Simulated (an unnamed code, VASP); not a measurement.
# BaAl6ZnSi13O37 (glassy 72SiO2-17Al2O3-6BaO-6ZnO (mol %)): VASP beside the unnamed code

Aim: how closely do two programs agree when they are given the same cell, functional and k mesh? The structure shown is the end of the unnamed-code relaxation below.

Program: the unnamed code. Level of theory: plane waves, with VASP 6.6.1 beside it; single point at revPBE. Results are calculated unless marked as measured.

### Step 1. The structure

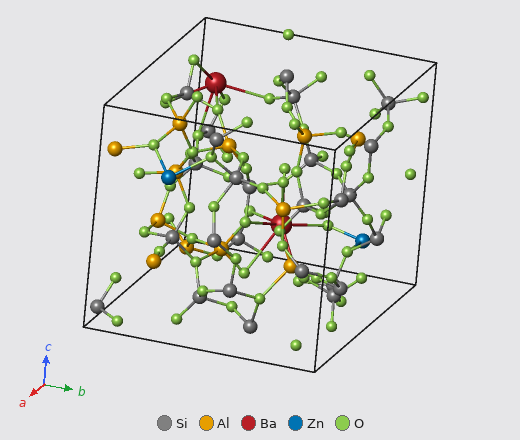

Start, viewed from a free direction; silicon grey, aluminium orange, barium red, zinc blue, oxygen green. Bonds to atoms that aren't drawn are left out. Some periodic images of atoms are drawn too.

The cell holds 116 atoms: 26 Si, 12 Al, 2 Ba, 2 Zn and 74 O. Cell: a = 11.396 Å, b = 11.716 Å, c = 11.323 Å, α = 87.0°, β = 91.9°, γ = 91.3°. As first built, before any earlier steps moved the atoms: 116 atoms (26 Si, 12 Al, 2 Ba, 2 Zn, 74 O) placed at random at 3.22 g/cm^3, melted at 4000 K for 10 ps at fixed volume with the Morse and Coulomb pair potential with partial charges (Pedone, Malavasi, Menziani, Cormack and Segre, J. Phys. Chem. B 110, 11780 (2006)). Quenched from 4000 K to 300 K at 50 K/ps and fixed volume, held 5 ps.

### Step 2. The unnamed code: relaxation, revPBE

The unnamed code runs on its default PAW (the set named soft_2) files.

This run makes the geometry at which the two programs are then compared.

input.yaml reads:

```yaml
crystal:
  lattice:
    - [11.39417, -0.13371, -0.18328]
    - [-0.13237, 11.7113, 0.29939]
    - [-0.18145, 0.29939, 11.3178]
  atoms:
    - { symbol: Si, position: [0.38894, 0.91051, 0.76043] }
    - { symbol: Si, position: [0.37411, 0.51804, 0.98799] }
    - { symbol: Si, position: [0.72237, 0.93495, 0.65331] }
    - { symbol: Si, position: [0.27242, 0.75761, 0.05741] }
    - { symbol: Si, position: [0.95624, 0.47343, 0.92275] }
    - { symbol: Si, position: [0.95888, 0.50638, 0.47417] }
    - { symbol: Si, position: [0.99202, 0.90441, 0.43216] }
    - { symbol: Si, position: [0.73129, 0.37515, 0.10697] }
    - { symbol: Si, position: [0.77422, 0.98685, 0.2859] }
    - { symbol: Si, position: [0.36958, 0.16165, 0.52134] }
    - { symbol: Si, position: [0.21123, 0.90087, 0.27178] }
    - { symbol: Si, position: [0.12771, 0.86246, 0.83963] }
    - { symbol: Si, position: [0.10664, 0.10119, 0.55173] }
    - { symbol: Si, position: [0.90734, 0.01351, 0.05943] }
    - { symbol: Si, position: [0.17318, 0.47287, 0.80989] }
    - { symbol: Si, position: [0.59674, 0.72894, 0.53869] }
    - { symbol: Si, position: [0.06105, 0.24862, 0.07989] }
    - { symbol: Si, position: [0.7347, 0.60294, 0.02025] }
    - { symbol: Si, position: [0.21235, 0.58955, 0.56306] }
    - { symbol: Si, position: [0.70765, 0.22706, 0.33666] }
    - { symbol: Si, position: [0.87779, 0.56011, 0.22895] }
    - { symbol: Si, position: [0.81027, 0.5152, 0.69924] }
    - { symbol: Si, position: [0.35252, 0.82196, 0.50751] }
    - { symbol: Si, position: [0.5099, 0.85801, 0.12318] }
    - { symbol: Si, position: [0.39653, 0.41228, 0.47749] }
    - { symbol: Si, position: [0.48861, 0.14545, 0.88145] }
    - { symbol: Al, position: [0.56332, 0.3734, 0.71862] }
    - { symbol: Al, position: [0.74078, 0.2254, 0.86021] }
    - { symbol: Al, position: [0.65984, 0.72424, 0.28848] }
    - { symbol: Al, position: [0.49377, 0.07424, 0.29608] }
[... 80 atom lines left out ...]
    - { symbol: O, position: [0.48375, 0.95808, 0.21268] }
    - { symbol: O, position: [0.88689, 0.98985, 0.37888] }
    - { symbol: O, position: [0.38082, 0.90748, 0.61481] }
    - { symbol: O, position: [0.72194, 0.86085, 0.28779] }
    - { symbol: O, position: [0.47866, 0.42214, 0.59378] }
    - { symbol: O, position: [0.07346, 0.58173, 0.52056] }
kpoints:
  mp_grid: { grid: [1, 1, 1] }
hamiltonian:
  xc: revpbe
scf:
  occupations: { method: fixed }
output:
  forces: true
  eigenvalues: true
  stress: true
relax:
  f_tol: 0.05
  max_steps: 70
```

Started as:

```bash
$ dft run input.yaml --threads 4 --pin off --max-ram 8192MiB --backend cpu --events-out ev --progress --plain --runs-dir out
```

Numbers of over 12 decimals in the logs are rounded to 6 here.

The program printed:

```text
Warning: output.stress: scf.convergence.dr2_threshold = 1e-7 eV (the SCF's general default) is looser than the 1.08e-8 eV advised for a printed stress (1e-10 eV for each atom of the cell: 116, of which 108 are counted). What an SCF threshold leaves in a stress goes as its square root, and in the free energy as the threshold itself, and one threshold admits the most on a small cell: [figures from the program's tests c [...]
Engine: dft, x86_64-unknown-linux-gnu
Pseudopotentials: kind: paw
Pseudopotential: Si, paw, valence charge 4, recommended cutoff 420 eV (normal), Si.paw
Pseudopotential: Al, paw, valence charge 3, recommended cutoff 420 eV (normal), Al.paw
Pseudopotential: Ba, paw, valence charge 10, recommended cutoff 420 eV (normal), Ba.paw
Pseudopotential: Zn, paw, valence charge 12, recommended cutoff 420 eV (normal), Zn.paw
Pseudopotential: O, paw, valence charge 6, recommended cutoff 420 eV (normal), O.paw
Functional definition: revPBE
  parameter kappa = 1.245
  parameter beta = 0.066725
  exchange = pbe_x(kappa = kappa, mu = beta*pi^2/3)
  correlation = pbe_c(beta = beta)
Crystal: 116 atoms, lattice volume = 1508.657 Å³
Basis set: ecut = 420 eV, 29463 PW (Γ), exchange–correlation on 160×160×160 points (8 copies of the dense FFT grid, shifted against one another)
Bands: 430, of which v1, the nominal top of the filled ones, is band 314 counted from 1 (313 counted from 0)
Symmetry: 1 space group operations
Space group: P1 (ITA 1), of the structure as read, at distance tolerance 1.1e-4 Å
k-points: 1
Non-local potential: Si, projectors of the file, l = 0: 2, l = 1: 2, l = 2: 2
Non-local potential: Al, projectors of the file, l = 0: 2, l = 1: 2, l = 2: 1
Non-local potential: Ba, projectors of the file, l = 0: 3, l = 1: 2, l = 2: 2, l = 3: 2
Non-local potential: Zn, projectors of the file, l = 0: 2, l = 1: 2, l = 2: 3, l = 3: 1
Non-local potential: O, projectors of the file, l = 0: 2, l = 1: 2, l = 2: 1
PAW form: soft (Blöchl's): semilocal exchange-correlation on the pseudo side does not see the compensation charge
PAW frozen core: Si, regenerated for the run's functional, and the local potential with it (the file was generated under x = pbe(κ = 0.804, μ = 0.219515), c = pbe(β = 0.066725))
PAW frozen core: Al, regenerated for the run's functional, and the local potential with it (the file was generated under x = pbe(κ = 0.804, μ = 0.219515), c = pbe(β = 0.066725))
PAW frozen core: Ba, regenerated for the run's functional, and the local potential with it (the file was generated under x = pbe(κ = 0.804, μ = 0.219515), c = pbe(β = 0.066725))
PAW frozen core: Zn, regenerated for the run's functional, and the local potential with it (the file was generated under x = pbe(κ = 0.804, μ = 0.219515), c = pbe(β = 0.066725))
PAW frozen core: O, regenerated for the run's functional, and the local potential with it (the file was generated under x = pbe(κ = 0.804, μ = 0.219515), c = pbe(β = 0.066725))
PAW one-centre angular grid: Si, 110 points (default); XC on 64 Gauss nodes
PAW one-centre angular grid: Al, 110 points (default); XC on 64 Gauss nodes
PAW one-centre angular grid: Ba, 194 points (default); XC on 64 Gauss nodes
PAW one-centre angular grid: Zn, 590 points (default); XC on 64 Gauss nodes
PAW one-centre angular grid: O, 110 points (default); XC on 64 Gauss nodes
Initial density: superposition of atomic densities (neutral atoms: chi_scale 0, normalization atom), corrected by the library's trained network
Initial wavefunctions: pseudopotential atomic-orbital guess
Functional: x = revpbe(κ = 1.245, μ = 0.219515), c = pbe(β = 0.066725)
SCF iter   1: F=—  HF=-83834.685095 eV  |F-HF|=—  |Δ(HF+E_count)|=         —  Δρ=3.47e-3  dr2=2.27e-1  ethr=1.77e-3  ⟨swp⟩=4.0  Hψ=1676  notcnv=0  defer=113
[...]
- { symbol: Si, position: [0.369663, 0.162437, 0.521959] }
    - { symbol: Si, position: [0.210946, 0.900325, 0.271166] }
    - { symbol: Si, position: [0.127312, 0.861872, 0.839558] }
    - { symbol: Si, position: [0.106725, 0.099442, 0.551586] }
    - { symbol: Si, position: [0.907530, 0.014409, 0.059002] }
    - { symbol: Si, position: [0.173985, 0.472535, 0.808485] }
    - { symbol: Si, position: [0.597479, 0.728992, 0.537616] }
    - { symbol: Si, position: [0.061726, 0.249913, 0.080148] }
    - { symbol: Si, position: [0.734402, 0.603717, 0.021207] }
    - { symbol: Si, position: [0.212253, 0.590170, 0.563283] }
    - { symbol: Si, position: [0.708120, 0.227146, 0.336493] }
    - { symbol: Si, position: [0.877704, 0.559937, 0.230574] }
    - { symbol: Si, position: [0.808238, 0.514821, 0.701006] }
    - { symbol: Si, position: [0.352465, 0.822505, 0.507052] }
    - { symbol: Si, position: [0.509839, 0.858095, 0.122719] }
    - { symbol: Si, position: [0.396001, 0.412452, 0.477439] }
    - { symbol: Si, position: [0.488486, 0.144828, 0.881558] }
    - { symbol: Al, position: [0.561236, 0.373040, 0.719904] }
    - { symbol: Al, position: [0.741712, 0.226767, 0.860978] }
    - { symbol: Al, position: [0.659462, 0.723875, 0.288091] }
    - { symbol: Al, position: [0.493055, 0.073701, 0.296335] }
    - { symbol: Al, position: [0.630401, 0.184751, 0.591302] }
    - { symbol: Al, position: [0.930188, 0.775081, 0.659374] }
    - { symbol: Al, position: [0.993038, 0.269877, 0.348587] }
    - { symbol: Al, position: [0.931530, 0.036114, 0.783018] }
    - { symbol: Al, position: [0.477153, 0.348361, 0.218274] }
    - { symbol: Al, position: [0.313221, 0.134956, 0.117654] }
    - { symbol: Al, position: [0.678488, 0.965870, 0.916446] }
    - { symbol: Al, position: [0.545785, 0.684187, 0.820427] }
    - { symbol: Ba, position: [0.220438, 0.156561, 0.824434] }
    - { symbol: Ba, position: [0.203494, 0.485531, 0.247195] }
    - { symbol: Zn, position: [0.969829, 0.291151, 0.720564] }
    - { symbol: Zn, position: [0.022136, 0.765954, 0.159462] }
    - { symbol: O, position: [0.769406, 0.646402, 0.168488] }
    - { symbol: O, position: [0.082387, 0.966152, 0.523680] }
    - { symbol: O, position: [0.074753, 0.177860, 0.437448] }
    - { symbol: O, position: [0.440635, 0.038698, 0.798345] }
    - { symbol: O, position: [0.248657, 0.113603, 0.589938] }
    - { symbol: O, position: [0.655332, 0.917119, 0.775420] }
    - { symbol: O, position: [0.073313, 0.875087, 0.317025] }
    - { symbol: O, position: [0.198662, 0.223068, 0.052433] }
    - { symbol: O, position: [0.874266, 0.177053, 0.806636] }
    - { symbol: O, position: [0.676660, 0.266752, 0.714978] }
    - { symbol: O, position: [0.475094, 0.772561, 0.467301] }
    - { symbol: O, position: [0.071001, 0.543990, 0.872068] }
    - { symbol: O, position: [0.631126, 0.116792, 0.908108] }
    - { symbol: O, position: [0.412238, 0.428914, 0.099890] }
    - { symbol: O, position: [0.251894, 0.919406, 0.795586] }
    - { symbol: O, position: [0.712192, 0.062792, 0.591877] }
    - { symbol: O, position: [0.417111, 0.082209, 0.423279] }
    - { symbol: O, position: [0.030089, 0.126204, 0.668481] }
    - { symbol: O, position: [0.807422, 0.041041, 0.155471] }
    - { symbol: O, position: [0.872708, 0.456303, 0.584582] }
    - { symbol: O, position: [0.610319, 0.900219, 0.033145] }
    - { symbol: O, position: [0.300517, 0.619068, 0.057710] }
    - { symbol: O, position: [0.231986, 0.552068, 0.702097] }
    - { symbol: O, position: [0.214415, 0.780704, 0.189275] }
[...]
- { symbol: O, position: [0.644058, 0.310791, 0.216662] }
    - { symbol: O, position: [0.065600, 0.290805, 0.214558] }
    - { symbol: O, position: [0.483050, 0.957944, 0.212346] }
    - { symbol: O, position: [0.886612, 0.990158, 0.379218] }
    - { symbol: O, position: [0.382694, 0.907378, 0.614337] }
    - { symbol: O, position: [0.721387, 0.860846, 0.286969] }
    - { symbol: O, position: [0.477941, 0.422585, 0.594159] }
    - { symbol: O, position: [0.071731, 0.581624, 0.522699] }
```

Wall time 78 s (4 threads of Intel Xeon Platinum 8375C at 2.90GHz (Ice Lake), shared host); peak memory 2.3 GiB.

### Step 3. VASP: single point, revPBE

The same cell, functional and mesh now go to VASP, with its own data sets and cutoff.

Lines of VASP's logs that name or quote its potential files are left out.

INCAR reads:

```
SYSTEM = BaAl6ZnSi13O37
PREC = Accurate
ENCUT = 520
EDIFF = 1E-05
NELM = 100
ISMEAR = 0
SIGMA = 0.01
LREAL = Auto
ALGO = Fast
GGA = RE
NBANDS = 395
LORBIT = 11
LWAVE = .FALSE.
LCHARG = .FALSE.
ISIF = 2
```

POSCAR reads:

```
BaAl6ZnSi13O37
1.0
   11.3941700000     -0.1337100000     -0.1832800000
   -0.1323700000     11.7113000000      0.2993900000
   -0.1814500000      0.2993900000     11.3178000000
Si Al Ba Zn O
26 12 2 2 74
Direct
    0.3901000000      0.9099900000      0.7599500000
    0.3745400000      0.5170400000      0.9874400000
    0.7221100000      0.9357100000      0.6523700000
    0.2722600000      0.7571700000      0.0565900000
    0.9565700000      0.4742700000      0.9231700000
    0.9576900000      0.5047100000      0.4759500000
    0.9913300000      0.9030800000      0.4321700000
    0.7313000000      0.3757200000      0.1073700000
    0.7737500000      0.9869800000      0.2854000000
    0.3696600000      0.1624400000      0.5219600000
    0.2109500000      0.9003200000      0.2711700000
    0.1273100000      0.8618700000      0.8395600000
    0.1067300000      0.0994400000      0.5515900000
    0.9075300000      0.0144100000      0.0590000000
    0.1739900000      0.4725400000      0.8084800000
    0.5974800000      0.7289900000      0.5376200000
    0.0617300000      0.2499100000      0.0801500000
    0.7344000000      0.6037200000      0.0212100000
    0.2122500000      0.5901700000      0.5632800000
    0.7081200000      0.2271500000      0.3364900000
    0.8777000000      0.5599400000      0.2305700000
    0.8082400000      0.5148200000      0.7010100000
    0.3524700000      0.8225000000      0.5070500000
    0.5098400000      0.8581000000      0.1227200000
    0.3960000000      0.4124500000      0.4774400000
    0.4884900000      0.1448300000      0.8815600000
    0.5612400000      0.3730400000      0.7199000000
    0.7417100000      0.2267700000      0.8609800000
    0.6594600000      0.7238800000      0.2880900000
    0.4930500000      0.0737000000      0.2963300000
[... 80 atom lines left out ...]
    0.4830500000      0.9579400000      0.2123500000
    0.8866100000      0.9901600000      0.3792200000
    0.3826900000      0.9073800000      0.6143400000
    0.7213900000      0.8608500000      0.2869700000
    0.4779400000      0.4225900000      0.5941600000
    0.0717300000      0.5816200000      0.5227000000
```

KPOINTS reads:

```
Automatic mesh
0
Gamma
1 1 1
0 0 0
```

The projector-augmented-wave data sets are Si, Al, Ba_sv, Zn and O (PBE family, release 64).

Started as:

```bash
$ export OMP_NUM_THREADS=5
$ mpirun -np 1 vasp_gam
```

The program printed:

```text
[banner, memory and clock lines left out]
running    1 mpi-ranks, on    1 nodes
[...]
Offloading initialized ...    1 GPUs detected
[...]
|                                                                             |
|               ----> ADVICE to this user running VASP <----                  |
|                                                                             |
|     You enforced a specific xc type in the INCAR file but a different       |
|     [... a line on the potential file left out ...]
|     I HOPE YOU KNOW WHAT YOU ARE DOING!                                     |
|                                                                             |

 LDA part: xc-table for (Slater+PW92), standard interpolation
 POSCAR, INCAR and KPOINTS ok, starting setup
[...]
entering main loop
       N       E                     dE             d eps       ncg     rms          rms(c)
DAV:   1     0.657303141819E+04    0.65730E+04   -0.35707E+05   790   0.161E+03
DAV:   2    -0.241196060091E+03   -0.68142E+04   -0.65513E+04   958   0.405E+02
DAV:   3    -0.936023136600E+03   -0.69483E+03   -0.68776E+03   913   0.146E+02
DAV:   4    -0.960186071311E+03   -0.24163E+02   -0.24027E+02   940   0.303E+01
[...]
RMM:  16    -0.838439805684E+03    0.28226E-04   -0.68561E-04  1109   0.377E-02    0.207E-02
RMM:  17    -0.838439810365E+03   -0.46813E-05   -0.14769E-04  1085   0.160E-02    0.745E-03
RMM:  18    -0.838439815769E+03   -0.54040E-05   -0.53352E-05   865   0.774E-03
   1 F= -.83843982E+03 E0= -.83843982E+03  d E =-.379645E-27
```

From OUTCAR (step 3):

```text
  Total       12.1729481      2.3555358      3.2509951     -0.6017923     -0.2697466      0.3745113
  in kB       12.9275402      2.5015538      3.4525218     -0.6390970     -0.2864680      0.3977270
  external PRESSURE =       6.2938719 kB  Pullay stress =       0.0000000 kB

 POSITION                                       TOTAL-FORCE (eV/Angst)
 -----------------------------------------------------------------------------------
      4.18652     10.83253      8.80191        -0.028644      0.068395      0.000824
      4.01996      6.30076     11.26180        -0.021193     -0.024379      0.034645
      7.98561     11.05714      7.53119         0.030794     -0.011500     -0.031758
[...]
2.30534      9.17101      2.33656         0.026539      0.020770     -0.003322
      9.50048      4.97865      2.10229        -0.023211      0.020121     -0.004799
      7.48729      1.04212      3.46248         0.010830     -0.006626     -0.013160
      7.40662      5.62637      0.66657         0.016883      0.016124      0.005574
      9.54247      2.70028      3.61687         0.058542      0.021877     -0.011846
      3.17144     10.44678      4.59921        -0.019471     -0.016462      0.030619
      8.56630      3.36442     -0.04407        -0.005768     -0.018450     -0.040695
      0.35285     11.71487     10.03377        -0.061708     -0.024177     -0.010853
      7.28165      7.76001      4.95685         0.002219      0.016729     -0.032613
      4.86024      9.55248      9.46288         0.037889     -0.046528     -0.008398
[...]
-----------------------------------------------------------------------------------
    total drift:                               -0.000547     -0.015565      0.009798

  FREE ENERGIE OF THE ION-ELECTRON SYSTEM (eV)
  ---------------------------------------------------
  free  energy   TOTEN  =      -838.4398157695 eV

  energy  without entropy=     -838.4398157695  energy(sigma->0) =     -838.43981577

[... 3 further parts left out ...]
[key lines of the parts left out:]
E-fermi :   2.4996
```

Harder data sets than Ba_sv exist (the GW ones), and pressures, volumes and forces can shift noticeably with them.

### Step 4. Differences

Known differences besides the PAW data sets themselves: fixed occupations in the unnamed code, narrow Gaussian smearing in VASP; the cutoff is 420 eV in the unnamed code and 520 eV in VASP (PREC = Accurate, projectors in real space); the unnamed code makes its cores anew for this functional, VASP keeps those of its PBE data sets; VASP leaves aspherical gradient terms in its spheres out (LASPH is not set), the unnamed code keeps them. Total energies have different zeros and are not compared.

Compared:

| quantity | unnamed code | VASP | difference |
| --- | --- | --- | --- |
| pressure (GPa) | 0.80 | 0.63 | +0.17 |
| gap on the k mesh (eV) | 3.526 | 3.501 | +0.026 |

Forces on 10 of the 116 atoms, picked by the larger force of the two programs (eV/Å; atoms numbered as in POSCAR):

| atom | unnamed code x, y, z | VASP x, y, z |
| --- | --- | --- |
| Si1 | -0.013, 0.004, 0.010 | -0.029, 0.068, 0.001 |
| Zn41 | 0.012, -0.020, -0.003 | -0.028, 0.012, -0.074 |
| O47 | -0.004, 0.002, -0.001 | 0.003, 0.009, -0.079 |
| O51 | -0.018, 0.000, 0.005 | -0.094, -0.086, 0.054 |
| O64 | 0.010, -0.013, -0.010 | 0.040, 0.014, -0.065 |
| O80 | -0.005, 0.003, -0.002 | -0.058, -0.062, -0.006 |
| O89 | 0.009, -0.004, -0.002 | 0.032, -0.007, 0.067 |
| O97 | 0.018, -0.001, 0.007 | -0.032, 0.133, -0.050 |
| O98 | -0.002, 0.011, -0.002 | 0.049, 0.134, -0.005 |
| O100 | 0.012, -0.001, -0.004 | 0.040, -0.001, 0.069 |

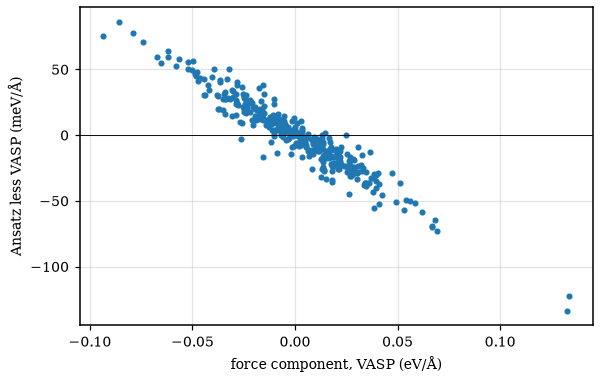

Difference of the force components against their size.

The forces differ by 28 meV/Å r.m.s., which is 96.9 % of the r.m.s. force of 0.03 eV/Å (both taken over all components).

### Step 5. Results

```yaml
r_m_s_force_difference_single_point_revpbe: 28 meV/Å
```

What this shows: The r.m.s. force difference is 28 meV/Å (single point, revPBE), beyond the 12 meV/Å picked in this series as the mark of a large difference. No further run was made for the single point, revPBE pair, so its cause stays open. How closely two codes agree says nothing of how well the functional describes the real material.

[Lines on the potential files, build, host, timing and source positions are cut from VASP's logs without a mark.]

[Logs are printed without paths, hosts, clocks, repeated set-up lines and the standing remarks that a program may print on its own settings, such as how far it seeks lower states.]

[Hosts, paths, dates, database ids (printed as entryN), source tags and the programs' standing remarks are cut or masked in the printed files.]
